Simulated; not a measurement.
# Atoms in Mn₂P

Mn₂P in the hexagonal space group P6̄2m, with a = 6.106 Å and c = 3.339 Å. Cell and atoms were relaxed with r²SCAN.

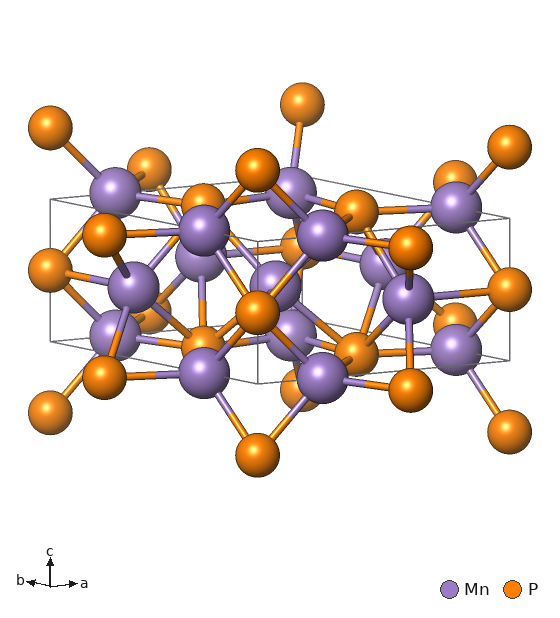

Thin lines mark the conventional cell. Atoms beyond the cell are drawn where they complete the neighbours of those inside.

Of the 6 Mn atoms in the cell, 3 have five P neighbours, 2.45–2.50 Å away, at the corners of a square pyramid. The other 3 have four P neighbours, 2.30 Å away. Each P is bound to nine Mn. Taken together, the bonds run through the whole crystal in three dimensions.

With 3 formula units in a cell of 107.8 Å³ the density is 6.51 g/cm³. The run says nothing on whether this crystal structure is the stable one.

Run time: 7.2 min on 4 threads of Intel Xeon Platinum 8259CL at 2.50GHz (Skylake/Cascade Lake), shared host (cell relaxation, r2SCAN, spin-polarised, Mn2P, 9 atoms, k-mesh 8×8×12, cutoff 500 eV).
